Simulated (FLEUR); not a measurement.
# Energy of GaGe along an even scaling of the cell

System: GaGe (2 atoms in the cell).
Method: Kohn-Sham DFT of a periodic cell, BLYP, all-electron, no spin polarisation (FLEUR MaX-R8.1 (later development tree)).

The 5 runs differ only in the geometry, by an even scaling of the cell at fixed fractional positions. The structure derives from a Materials Project entry.

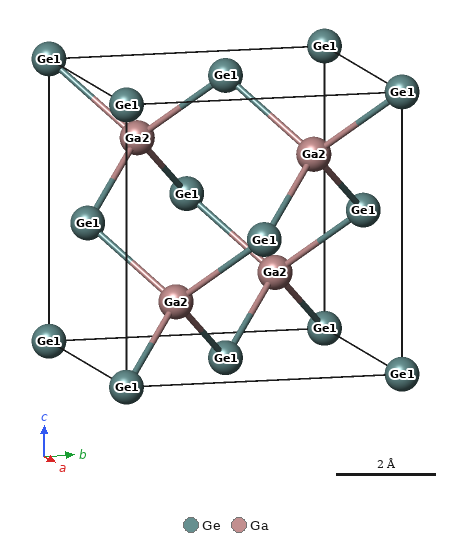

Figure 1. The structure of run 3 (ball-and-stick view of the cell 4 times as large as that of the calculation, set on its symmetry axes, seen slightly off an axis; atoms are numbered from 1 in the order of the input). An atom can appear more than once, as a periodic image.

**Input of run 3**
```
<?xml version="1.0" encoding="UTF-8" standalone="no"?>
<fleurInput fleurInputVersion="0.39">
   <comment>
      GaGe                                                                                                
   </comment>
   <calculationSetup>
      <cutoffs Kmax="4.6" Gmax="14.3" GmaxXC="14.3" numbands="0"/>
      <scfLoop itmax="60" minDistance="0.00001" maxIterBroyd="15" imix="Anderson" alpha="0.05" precondParam="0.0" spinf="2.0" sdNocoIR="T"/>
      <coreElectrons ctail="T" frcor="F" kcrel="0" coretail_lmax="0"/>
      <xcFunctional name="LibXC" relativisticCorrections="F">
         <LibXCName exchange="gga_x_b88" correlation="gga_c_lyp"/>
      </xcFunctional>
      <magnetism jspins="1"/>
      <soc l_soc="F" theta="0.0" phi="0.0" spav="F"/>
      <expertModes spex="0" secvar="F"/>
      <geometryOptimization l_f="F" forcealpha="1.0" forcemix="BFGS" epsdisp="0.00001" epsforce="0.00001"/>
      <ldaU l_linMix="F" mixParam="0.05" spinf="1.0"/>
   </calculationSetup>
   <cell>
      <bzIntegration valenceElectrons="43.0" mode="hist" fermiSmearingEnergy="0.00183747">
         <kPointListSelection listName="default-1"/>
         <!-- k-points included here -->
         <xi:include xmlns:xi="http://www.w3.org/2001/XInclude" href="kpts.xml"> </xi:include>
      </bzIntegration>
      <!-- symmetry operations included here -->
      <xi:include xmlns:xi="http://www.w3.org/2001/XInclude" href="sym.xml"> </xi:include>
      <bulkLattice scale="1.0000000000">
         <bravaisMatrix>
            <row-1>    0.0000000000000000     5.4761315118153622     5.4761315118153622</row-1>
            <row-2>    5.4761315118153622     0.0000000000000000     5.4761315118153622</row-2>
            <row-3>    5.4761315118153622     5.4761315118153622     0.0000000000000000</row-3>
         </bravaisMatrix>
      </bulkLattice>
   </cell>
   <atomSpecies>
      <species name="Germanium (Ge)" element="Ge" atomicNumber="32">
         <mtSphere radius="2.13" gridPoints="727" logIncrement="0.017"/>
         <atomicCutoffs lmax="9" lnonsphr="9"/>
         <electronConfig flipSpins="F">
            <coreConfig>(1s1/2) (2s1/2) (2p1/2) (2p3/2)</coreConfig>
            <valenceConfig>(3s1/2) (3p1/2) (3p3/2) (4s1/2) (3d3/2) (3d5/2) (4p1/2) (4p3/2)</valenceConfig>
            <stateOccupation state="(4p1/2)" spinUp="0.333333" spinDown="0.333333"/>
            <stateOccupation state="(4p3/2)" spinUp="0.666667" spinDown="0.666667"/>
         </electronConfig>
         <energyParameters s="4" p="4" d="3" f="4"/>
         <lo type="SCLO" l="0" n="3" eDeriv="0"/>
         <lo type="SCLO" l="1" n="3" eDeriv="0"/>
         <lo type="SCLO" l="1" n="3" eDeriv="1"/>
         <lo type="HELO" l="2" n="4" eDeriv="0"/>
         <lo type="HELO" l="2" n="4" eDeriv="1"/>
         <lo type="SCLO" l="3" n="4" eDeriv="2"/>
      </species>
      <species name="Gallium (Ga)" element="Ga" atomicNumber="31">
         <mtSphere radius="2.13" gridPoints="727" logIncrement="0.017"/>
         <atomicCutoffs lmax="9" lnonsphr="9"/>
         <electronConfig flipSpins="F">
            <coreConfig>(1s1/2) (2s1/2) (2p1/2) (2p3/2)</coreConfig>
            <valenceConfig>(3s1/2) (3p1/2) (3p3/2) (4s1/2) (3d3/2) (3d5/2) (4p1/2) (4p3/2)</valenceConfig>
            <stateOccupation state="(4p1/2)" spinUp="0.166667" spinDown="0.166667"/>
            <stateOccupation state="(4p3/2)" spinUp="0.333333" spinDown="0.333333"/>
         </electronConfig>
         <energyParameters s="4" p="4" d="3" f="4"/>
         <lo type="SCLO" l="0" n="3" eDeriv="0"/>
         <lo type="SCLO" l="1" n="3" eDeriv="0"/>
         <lo type="SCLO" l="1" n="3" eDeriv="1"/>
         <lo type="HELO" l="2" n="4" eDeriv="0"/>
         <lo type="HELO" l="2" n="4" eDeriv="1"/>
         <lo type="SCLO" l="3" n="4" eDeriv="2"/>
      </species>
   </atomSpecies>
   <atomGroups>
      <atomGroup species="Germanium (Ge)">
         <relPos label="                   1">.0000000000 .0000000000 .0000000000</relPos>
         <force calculate="T" relaxXYZ="TTT"/>
      </atomGroup>
      <atomGroup species="Gallium (Ga)">
         <relPos label="                   2">1.000/4.000 1.000/4.000 1.000/4.000</relPos>
         <force calculate="T" relaxXYZ="TTT"/>
      </atomGroup>
   </atomGroups>
   <output dos="F" band="F" slice="F">
      <checks vchk="F" cdinf="F"/>
      <bandDOS minEnergy="-.5*Htr" maxEnergy="0.5*Htr" sigma="0.015" storeEVData="T"/>
      <vacuumDOS vacdos="F" integ="F" star="F" nstars="0" locx1="0.0" locy1="0.0" locx2="0.0" locy2="0.0" nstm="0" tworkf="0.0"/>
      <unfoldingBand unfoldBand="F" supercellX="1" supercellY="1" supercellZ="1"/>
      <plotting iplot="0" polar="F">
         <plot TwoD="T" vec1="  1.0  0.0  0.0" vec2="  0.0  1.0  0.0" vec3="  0.0  0.0  1.0" zero="  0.0  0.0  0.0" file="plot"/>
      </plotting>
      <chargeDensitySlicing numkpt="0" minEigenval="0.0" maxEigenval="0.0" nnne="0" pallst="F"/>
      <specialOutput eonly="F"/>
      <moessbauerParams electricFieldGradient="T" isomerShift="T" coreHyperfine="T" valenceHyperfine="T"/>
      <magneticCircularDichroism mcd="F" energyLo="-10.0" energyUp="0.0"/>
   </output>
  <!-- We include the file relax.xml here to enable relaxations (see documentation) -->
  <xi:include xmlns:xi="http://www.w3.org/2001/XInclude" href="relax.xml"> <xi:fallback/> </xi:include>
</fleurInput>
```

Command:
```bash
inpgen -f crystal.txt -profile fastHighL; fleur_MPI
```

Run 2 has the same physical settings and fractional positions; its lattice vectors (Å) are:
```
   0.000000    2.858679    2.858679
   2.858679    0.000000    2.858679
   2.858679    2.858679    0.000000
```

**Results, with one run withheld**

| run | volume per atom (Å³) | free energy per atom, from the lowest run given (meV) |
| --- | --- | --- |
| 1 | 22.875 | 59.02 |
| 2 | 23.361 | ? |
| 3 | 24.335 | 14.91 |
| 4 | 25.308 | 2.19 |
| 5 | 25.795 | 0.00 |

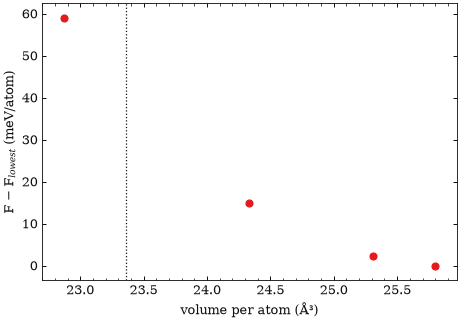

Figure 2. Free energy per atom of the runs given; the dotted line marks run 2.

Fit the runs given and predict run 2.

A quadratic polynomial in V^(−2/3) (the Birch–Murnaghan form), fitted to the 4 runs given, misses them by at most 0.02 meV per atom. With x = V^(−2/3) − 0.11843 Å⁻², it reads F = 11.297 + 5152.4 x + 5.7709e+05 x² (meV per atom). At run 2 it gives 40.55 meV per atom, and the run itself gives 40.71. The fit has no minimum inside this range.

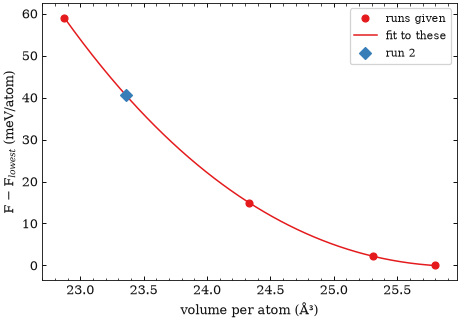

Figure 3. The fit and the withheld run.

**Output (run 2)**
```
Welcome to FLEUR        (www.flapw.de)
      MaX-Release 8.1          (www.max-centre.eu)
 func_ids         131         106         131         106
The functional 'Becke 88' is an exchange functional, it belongs to the 'GGA' family and is defined in the reference(s):
[1] A. D. Becke.,  Phys. Rev. A 38, 3098 (1988)
The functional 'Lee, Yang & Parr' is a correlation functional, it belongs to the 'GGA' family and is defined in the reference(s):
[1] C. Lee, W. Yang, and R. G. Parr.,  Phys. Rev. B 37, 785 (1988)
[2] B. Miehlich, A. Savin, H. Stoll, and H. Preuss.,  Chem. Phys. Lett. 157, 200 (1989)
 Using same functional for VXC and EXC

 ========== k-point set info ==========
 Selected k-point list: default-1
 k-point list type: mesh
 8 x 8 x 8
 Number of k points: 29

 ------------Calculation Setup---------------------------
 Number of MPI-tasks      :            1
 Number of PE/node        :            1
 Number of OMP-threads    :            1
 Most efficient MPI parallelization for:
           1          29
 Additional eigenvalue parallelization possible
 Number of basis functions:          618
 Approximate size of matrices (H+S) per k-point:         0.011 GB
 --------------------------------------------------------

 Iteration:     1   Distance:      18.20201568 me/bohr^3

 Iteration:     2   Distance:      17.21429454 me/bohr^3

 Iteration:     3   Distance:       3.24754779 me/bohr^3

 Iteration:     4   Distance:       0.63435264 me/bohr^3

 Iteration:     5   Distance:       0.55843636 me/bohr^3

 Iteration:     6   Distance:       0.14917214 me/bohr^3

 Iteration:     7   Distance:       0.06680509 me/bohr^3

 Iteration:     8   Distance:       0.02941779 me/bohr^3

 Iteration:     9   Distance:       0.00627488 me/bohr^3

 Iteration:    10   Distance:       0.00580817 me/bohr^3

 Iteration:    11   Distance:       0.00104911 me/bohr^3

 Iteration:    12   Distance:       0.00013413 me/bohr^3

 Iteration:    13   Distance:       0.00010572 me/bohr^3

 Iteration:    14   Distance:       0.00001671 me/bohr^3

 Iteration:    15   Distance:       0.00000649 me/bohr^3

 ********************************************************************
 Run finished successfully
 Stop message:
   all done
 ********************************************************************
```

Run times: 5 timed runs behind this (BLYP equation of state; inputs of 2 atoms) took 94 s to 2.4 min of wall time each (median 1.9 min), on one thread of Arm Neoverse V2. The hosts were shared with other jobs, which can slow a run.
